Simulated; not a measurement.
## Formation energy and levels of the substitutional impurity Si_F in MgF2 (P4_2/mnm)

Wanted: the transition levels of a substitutional impurity in MgF2 (P4_2/mnm), from a cell of 72 host atoms with 1 F taken out and 1 Si put in.

Main program and level: unnamed code; place-levels on PBEsol runs: charge-transition levels and formation energies with image-charge correction and potential alignment at the atomic sites; PAW set soft_1.

### 1. The starting structure

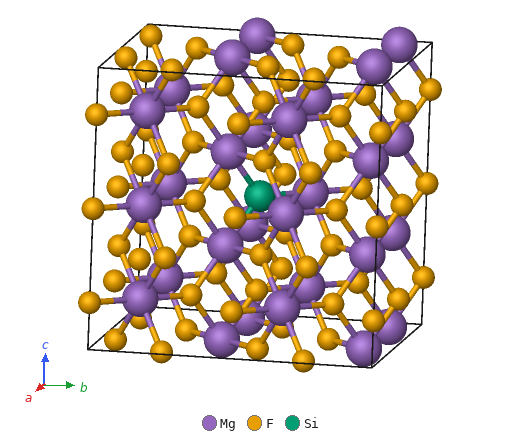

The starting structure, seen slightly off an axis (magnesium purple, fluorine orange, silicon teal). Bonds to atoms that aren't drawn are left out. Some periodic images of atoms are drawn too.

The cell holds 72 atoms: 24 Mg, 47 F and 1 Si. Its edges and angles: a = 9.279 Å, b = 9.279 Å, c = 9.191 Å, α = 90.0°, β = 90.0°, γ = 90.0°. It derives from MgF2 (space group P4_2/mnm). Nearest the centre at fractional (0.402, 0.598, 0.500): Si28 at 0.00 Å, Mg25 at 1.99 Å, Mg62 at 2.00 Å, Mg68 at 2.00 Å, F48 at 2.58 Å, F29 at 2.82 Å, F15 at 2.82 Å, F35 at 2.82 Å.

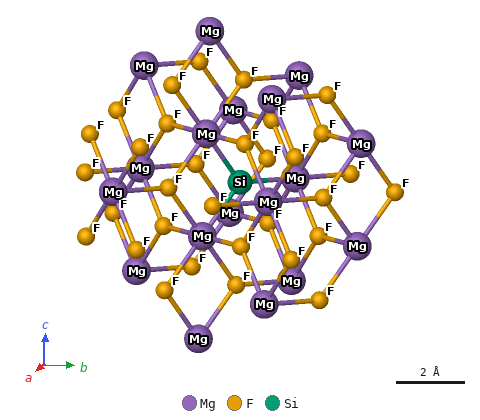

The atoms within 5 Å of the centre.

Screening for the image-charge correction: ε∞ = (2.03, 2.03, 2.06), ε0 = (5.73, 5.73, 4.84), from a response run on this crystal (DFPT, PBEsol) at that run's own cell.

The cell's shortest repeat is 9.2 Å.

### 2. What was run first

A transition level is the Fermi level at which two charge states cost the same, so each charge needs its own total energy, at its own relaxed structure.

Each atom starts 0.05 Å or so off its site in a random direction: a symmetric start keeps its symmetry, and would miss off-centre moves and Jahn–Teller distortions. Forces are taken at one point at (¼, ¼, ¼). The cell holds 2 electrons more than the neutral one, with a uniform background that keeps it neutral on the whole. The electron count is odd, so at least one spin is unpaired; this run locks the moment at 1 μB.

The sampling was tested on the host first: at the k-points planned (1x1x1 shifted 0.25 0.25 0.25) its energy lies 0.000 eV an atom from the dense-mesh value, under the bound of 0.02 eV set for this test; that bounds the host's error, not the defect's.

One of the inputs; charge, spin and start change from state to state.

qm2_M1.relax/input.yaml

```yaml
crystal:
  lattice:
    - [9.27873723, 0.0, 0.0]
    - [0.0, 9.27873723, 0.0]
    - [0.0, 0.0, 9.19092355]
  atoms:
    - { symbol: Mg, position: [0.25, 0.25, 0.16666667] }
    - { symbol: Mg, position: [0.0, 0.0, 0.0] }
[... 4 atom lines left out ...]
    - { symbol: Mg, position: [0.25, 0.25, 0.5] }
[... 1 atom line left out ...]
    - { symbol: F, position: [0.34826869, 0.34826869, 0.33333333] }
[... 2 atom lines left out ...]
    - { symbol: F, position: [0.09826869, 0.40173131, 0.5] }
[... 2 atom lines left out ...]
    - { symbol: F, position: [0.34826869, 0.34826869, 0.66666667] }
[... 3 atom lines left out ...]
    - { symbol: Mg, position: [0.25, 0.75, 0.16666667] }
[... 2 atom lines left out ...]
    - { symbol: F, position: [0.40173131, 0.59826869, 0.16666667] }
[... 2 atom lines left out ...]
    - { symbol: Mg, position: [0.25, 0.75, 0.5] }
[... 1 atom line left out ...]
    - { symbol: F, position: [0.34826869, 0.84826869, 0.33333333] }
    - { symbol: Si, position: [0.40173131, 0.59826869, 0.5] }
    - { symbol: F, position: [0.15173131, 0.65173131, 0.33333333] }
[... 3 atom lines left out ...]
    - { symbol: F, position: [0.34826869, 0.84826869, 0.66666667] }
    - { symbol: F, position: [0.40173131, 0.59826869, 0.83333333] }
    - { symbol: F, position: [0.15173131, 0.65173131, 0.66666667] }
[... 12 atom lines left out ...]
    - { symbol: F, position: [0.59826869, 0.40173131, 0.5] }
[... 12 atom lines left out ...]
    - { symbol: Mg, position: [0.75, 0.75, 0.5] }
    - { symbol: Mg, position: [0.5, 0.5, 0.33333333] }
[... 2 atom lines left out ...]
    - { symbol: F, position: [0.65173131, 0.65173131, 0.33333333] }
    - { symbol: F, position: [0.59826869, 0.90173131, 0.5] }
[... 1 atom line left out ...]
    - { symbol: Mg, position: [0.5, 0.5, 0.66666667] }
[... 2 atom lines left out ...]
    - { symbol: F, position: [0.65173131, 0.65173131, 0.66666667] }
    - { symbol: F, position: [0.59826869, 0.90173131, 0.83333333] }
  host:
    repeats: [2, 2, 3]
    atoms:
      - { symbol: Mg, position: [0.5, 0.5, 0.5] }
      - { symbol: Mg, position: [0.0, 0.0, 0.0] }
      - { symbol: F, position: [0.69653738, 0.69653738, 0.0] }
      - { symbol: F, position: [0.80346262, 0.19653738, 0.5] }
      - { symbol: F, position: [0.30346262, 0.30346262, 0.0] }
      - { symbol: F, position: [0.19653738, 0.80346262, 0.5] }
total_charge: -2
basis:
  ecutwfc: 420
  xc_grid: 2
hamiltonian:
  xc: pbesol
  pseudopotentials: { kind: paw, paw: { folder: soft_1 }, xc_functional: pbe }
kpoints:
  mp_grid: { grid: [1, 1, 1], shift: [0.25, 0.25, 0.25] }
magnetization:
  spin_polarized: true
  initial_magnetization: 1
  spin_locking: { lock_magnetization: hard }
scf:
  occupations: { method: fixed }
  max_iter: 100
output:
  forces: true
  charged_corrections:
    epsilon: [2.03, 2.03, 2.06]
    static_epsilon: [5.73, 5.73, 4.84]
    defect_position: [0.401731, 0.598269, 0.5]
relax:
  f_tol: 0.02
  max_steps: 80
  random_displacement: { amplitude: 0.05, seed: 7574 }
checkpoint:
  write: "../qm2_M1.relax.run"
  compress: false
  write_wavefunctions: true
  write_every: 100000
```

Started as:

```bash
dft run input.yaml --threads 4 --pin off --max-ram 15073MiB --backend cpu --events-out ev --progress --plain --runs-dir out
```

The relaxed structure is kept and the sampling changed to a 2×2×2 shifted mesh.

The run of this state that the levels use, under PBEsol:

qm2_M1.point/input.yaml

```yaml
crystal:
  checkpoint: "../qm2_M1.relax.run"
  host: checkpoint
total_charge: -2
basis:
  ecutwfc: 420
  xc_grid: 2
hamiltonian:
  xc: pbesol
  pseudopotentials: { kind: paw, paw: { folder: soft_1 }, xc_functional: pbe }
kpoints:
  mp_grid: { grid: [2, 2, 2], shift: [0.5, 0.5, 0.5] }
magnetization:
  spin_polarized: true
  initial_magnetization: 1
  spin_locking: { lock_magnetization: hard }
scf:
  occupations: { method: fermi_dirac, width: 0.01 }
  max_iter: 100
output:
  forces: true
  eigenvalues: true
  charged_corrections:
    epsilon: [2.03, 2.03, 2.06]
    static_epsilon: [5.73, 5.73, 4.84]
    defect_position: [0.401731, 0.598269, 0.5]
  eigenstates: { localisation: true }
  populations: true
  efg: {}
  band_densities: [{ bands: [v1, v1] }, { bands: [c1, c1] }]
  write_density: true
  write_potential: true
  volumetric_format: npy
  elf: true
checkpoint:
  read: "../qm2_M1.relax.run"
  write: "../qm2_M1.point.run"
  compress: false
  write_wavefunctions: false
  write_every: 100000
```

Relaxations under PBEsol at one point at (¼, ¼, ¼); times on 4 threads of Intel Xeon Platinum 8259CL at 2.50GHz (Skylake/Cascade Lake), shared host:

```csv
charge,moment (μB),occupations,outcome,steps,largest displacement against the far atoms (Å),time
−2,1,fixed,converged,17,1.29,8.6 min
−1,0,fixed,not converged,-,-,2.7 min
−1,0,fermi-dirac,converged,7,0.52,2.4 min
−1,2,fixed,converged,13,0.83,8.9 min
0,1,fixed,converged,34,1.36,24 min
0,3,fixed,converged,9,0.87,4.8 min
+1,0,fixed,converged,30,1.51,8.2 min
+1,2,fixed,converged,13,0.95,7.1 min
```

Single points under PBEsol at a 2×2×2 shifted mesh; times on 4 threads of Intel Xeon Platinum 8259CL at 2.50GHz (Skylake/Cascade Lake), shared host:

```csv
charge,moment (μB),occupations,outcome,time
−2,1,fermi-dirac,converged,3.5 min
−1,0,fermi-dirac,converged,92 s
−1,2,fermi-dirac,converged,3.3 min
0,1,fermi-dirac,converged,2.9 min
0,3,fermi-dirac,converged,3 min
+1,0,fermi-dirac,converged,71 s
+1,2,fermi-dirac,converged,2.8 min
```

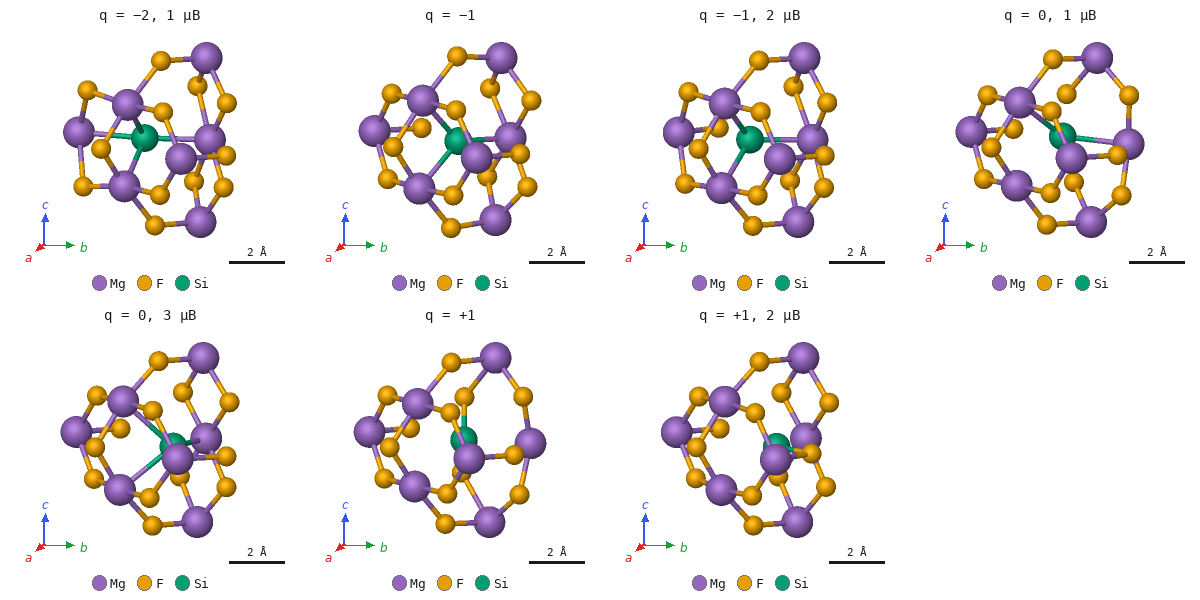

The structures near the centre after relaxation with PBEsol, by charge.

Distances (Å) from Si28 to the nearest atoms after relaxation with PBEsol:

```csv
charge,moment (μB),1.,2.,3.,4.,5.,6.
−2,1,Mg 2.40,Mg 2.52,Mg 2.58,Mg 2.58,F 2.89,F 2.90
−1,0,Mg 2.29,Mg 2.38,Mg 2.39,F 3.00,F 3.01,F 3.04
−1,2,Mg 2.34,Mg 2.49,Mg 2.49,F 2.75,Mg 2.82,F 2.88
0,1,F 1.95,Mg 2.44,Mg 2.59,Mg 2.69,F 2.70,F 2.97
0,3,Mg 2.43,Mg 2.53,Mg 2.53,F 2.68,F 2.70,F 2.70
+1,0,F 1.85,F 1.85,Mg 2.47,Mg 2.84,Mg 2.84,F 2.92
+1,2,F 1.83,Mg 2.45,Mg 2.59,Mg 2.59,F 2.60,F 2.60
```

### 3. Placing the levels, PBEsol

A charged cell interacts with its images and the background, and its potential has another zero than the host's. place-levels removes the first by a point-charge model, screened by the static dielectric constant since the ions have relaxed around the charge, and the second by comparing potentials at atoms far from the defect.

The host is a run of the defect-free crystal in the same cutoffs, grids and k-points, so that basis and sampling errors cancel in part in the differences. Its band edges come from a run of the primitive cell that searches the zone for them. The host is run in a cell of 18 atoms on a matching mesh. Chemical potentials are energies per atom of F (F2 molecule) and Si (diamond), run with the same functional and cutoff.

levels.point.yaml

```yaml
host:
  run: host.point.run
  levels_from: { run: edges.point.run }
states: [qm2_M1.point.run, qm1.point.run, qm1_M2.point.run, q0_M1.point.run, q0_M3.point.run, qp1.point.run, qp1_M2.point.run]
geometry_from:
  qm2_M1.point.run: qm2_M1.relax.run
  qm1.point.run: qm1.relax_smeared.run
  qm1_M2.point.run: qm1_M2.relax.run
  q0_M1.point.run: q0_M1.relax.run
  q0_M3.point.run: q0_M3.relax.run
  qp1.point.run: qp1.relax.run
  qp1_M2.point.run: qp1_M2.relax.run
  host.point.run: host.relax.run
chemical_potentials:
  F:
    energy: -797.650638
    dataset: "<sha256 of the dataset>"
  Si:
    energy: -621.49341
    dataset: <sha256 of the dataset>
epsilon: [2.03, 2.03, 2.06]
static_epsilon: [5.73, 5.73, 4.84]
vertical:
  - { from: qm2_M1.point.run, to: qm2_M1.point_neutral.run }
  - { from: qm1.point.run, to: qm1.point_neutral.run }
  - { from: qm1_M2.point.run, to: qm1_M2.point_neutral.run }
  - { from: qp1.point.run, to: qp1.point_neutral.run }
  - { from: qp1_M2.point.run, to: qp1_M2.point_neutral.run }
```

Started as:

```bash
dft place-levels levels.point.yaml -- --threads 4 --pin off --max-ram 15073MiB
```

Numbers of over 12 decimals in the logs are rounded to 6 here.

Log:

```text
[... repeated set-up lines and file paths are left out, and long positions are rounded to six places ...]
(+1/0) 5.596 eV above the valence edge, 1.291 eV under the conduction edge
(0/-1) 6.098 eV above the valence edge, 0.789 eV under the conduction edge
(-1/-2) 6.367 eV above the valence edge, 0.520 eV under the conduction edge
formation energy of charge +1: +5.955 eV with the Fermi level at the valence edge
formation energy of charge 0: +11.551 eV with the Fermi level at the valence edge
formation energy of charge -1: +17.649 eV with the Fermi level at the valence edge
formation energy of charge -2: +24.016 eV with the Fermi level at the valence edge
vertical -2 to 0: no energy, since no alignment is typed
  the change from vertical[0].from (qm2_M1.point.run) to vertical[0].to (qm2_M1.point_neutral.run): by its potential at epsilon [2.03, 2.03, 2.06] it stands at 0.289 0.524 0.498, with an rms radius of about 2.1 Å (1.2 1.3 1.2 Å across the planes of the cell's [...]
vertical -1 to 0: no energy, since no alignment is typed
  the change from vertical[1].from (qm1.point.run) to vertical[1].to (qm1.point_neutral.run): by its potential at epsilon [2.03, 2.03, 2.06] it stands at 0.380 0.605 0.502, with an rms radius of about 2.0 Å (0.9 0.9 1.6 Å across the planes of the cell's [...]
vertical -1 to 0: no energy, since no alignment is typed
  the change from vertical[2].from (qm1_M2.point.run) to vertical[2].to (qm1_M2.point_neutral.run): by its potential at epsilon [2.03, 2.03, 2.06] it stands at 0.328 0.556 0.499, with an rms radius of about 2.0 Å (1.1 1.2 1.2 Å across the planes of the cell's [...]
vertical +1 to 0: no energy, since no alignment is typed
  the change from vertical[3].from (qp1.point.run) to vertical[3].to (qp1.point_neutral.run): by its potential at epsilon [2.03, 2.03, 2.06] it stands at 0.323 0.633 0.500, with an rms radius of about 3.5 Å (1.9 1.8 2.4 Å across the planes of the cell's [...]
vertical +1 to 0: no energy, since no alignment is typed
  the change from vertical[4].from (qp1_M2.point.run) to vertical[4].to (qp1_M2.point_neutral.run): by its potential at epsilon [2.03, 2.03, 2.06] it stands at 0.434 0.682 0.500, with an rms radius of about 2.3 Å (1.5 1.3 1.2 Å across the planes of the cell's [...]
  edges by pbesol of host.levels_from (edges.point.run), its mesh sampled to repeats of 27.57 Å (the valence edge +0.099 eV and the conduction edge -0.585 eV from those of the host's own run), gap 6.887 eV; the host is sampled to repeats of 26.12 Å
  the defect's cells are sampled to repeats of 26.12 Å, like sampling
  charge +1: -84250.8651 eV with its correction of +0.470 eV, at epsilon [5.73, 5.73, 4.84], aligned at sites: +0.0626 eV, mean over 39 atomic sites at or beyond 4.60 Å from the defect at [0.4017, 0.5983, 0.5000], with -0.008632 for the charge's moments and [...]
  charge 0: +0.000 eV for its dipole among its images, +0.000 omitted
  charge -1: -84234.7606 eV with its correction of +0.174 eV, at epsilon [5.73, 5.73, 4.84], aligned at sites: +0.2331 eV, mean over 39 atomic sites at or beyond 4.60 Å from the defect at [0.4017, 0.5983, 0.5000], with +0.000000 for the charge's moments and [...]
  charge -2: -84226.1886 eV with its correction of +0.962 eV, at epsilon [5.73, 5.73, 4.84], aligned at sites: +0.3328 eV, mean over 39 atomic sites at or beyond 4.60 Å from the defect at [0.4017, 0.5983, 0.5000], with -0.005525 for the charge's moments and [...]
  charge +1: states[6] (qp1_M2.point.run) stands 1.146 eV higher, with a moment of 2.00 μB against 0.00
  charge 0: states[4] (q0_M3.point.run) stands 0.347 eV higher, with a moment of 3.00 μB against 1.00
  charge -1: states[1] (qm1.point.run) stands 0.557 eV higher, with a moment of 0.00 μB against 2.00
  of states[5] (qp1.point.run): it parts from the run at its places by a charge that spreads by about 2.4 Å along one vector (1.6 Å or more is wide), by its potential at epsilon [2.03, 2.03, 2.06], taken for that of held ions (one typed too small widens it), [...]
  of states[3] (q0_M1.point.run): its alignment with the host at atomic sites is doubtful: the mean over the far sites moves by -0.1183 eV from their farther parts to their nearer, more than 0.05 eV. [...]
  of states[2] (qm1_M2.point.run): its displacements don't fall off away from the defect: farther atoms stand 0.084 Å off the host's places. [...]
  of states[0] (qm2_M1.point.run): it parts from the run that its charge is read beside by 2 carriers, of which the mean alone is read, by its potential at epsilon [2.03, 2.03, 2.06], taken for that of held ions (one typed too small widens it): that is [...]
  of states[6] (qp1_M2.point.run): its displacements don't fall off away from the defect: farther atoms stand 0.064 Å off the host's places. [...]
  of states[4] (q0_M3.point.run): its displacements don't fall off away from the defect: farther atoms stand 0.058 Å off the host's places. [...]
  of states[1] (qm1.point.run): the far atoms show a dipole or second moment of the defect's charge, for which the correction takes or leaves out 0.051 eV: further moments aren't read, and the relaxed atoms' own pattern can pass for one, so compare a larger [...]
  of vertical[0].from (qm2_M1.point.run): its displacements don't fall off away from the defect: farther atoms stand 0.096 Å off the host's places. [...]
  of vertical[0].to (qm2_M1.point_neutral.run): its displacements don't fall off away from the defect: farther atoms stand 0.096 Å off the host's places. [...]
  of vertical[1].from (qm1.point.run): its displacements don't fall off away from the defect: farther atoms stand 0.066 Å off the host's places. [...]
  of vertical[1].to (qm1.point_neutral.run): its displacements don't fall off away from the defect: farther atoms stand 0.066 Å off the host's places. [...]
  of vertical[2].from (qm1_M2.point.run): its displacements don't fall off away from the defect: farther atoms stand 0.084 Å off the host's places. [...]
  of vertical[2].to (qm1_M2.point_neutral.run): its displacements don't fall off away from the defect: farther atoms stand 0.084 Å off the host's places. [...]
  of vertical[3].from (qp1.point.run): its displacements don't fall off away from the defect: farther atoms stand 0.095 Å off the host's places. [...]
  of vertical[3].to (qp1.point_neutral.run): its displacements don't fall off away from the defect: farther atoms stand 0.095 Å off the host's places. [...]
  of vertical[4].from (qp1_M2.point.run): its displacements don't fall off away from the defect: farther atoms stand 0.064 Å off the host's places. [...]
  of vertical[4].to (qp1_M2.point_neutral.run): its displacements don't fall off away from the defect: farther atoms stand 0.064 Å off the host's places. [...]
```

Run time: 1.8 s. Hardware: 4 threads of Intel Xeon Platinum 8259CL at 2.50GHz (Skylake/Cascade Lake), shared host.

(Part 1 of 2 ends here.)

[Logs are printed without paths, hosts, clocks, repeated set-up lines and the standing remarks that a program may print on its own settings, such as how far it seeks lower states.]

[Hosts, paths, dates, database ids (printed as entryN), source tags and the programs' standing remarks are cut or masked in the printed files.]

[Where a table of states has a column of steps, it counts the stored structures, which are thinned; the runs took as many ionic steps or more.]

[A defect's name tells the site on which it was built; relaxed atoms can leave that site.]

[For some hosts the program warned that the k-mesh of the response run may be too coarse for force constants and the static dielectric constant; such warnings are not shown here.]
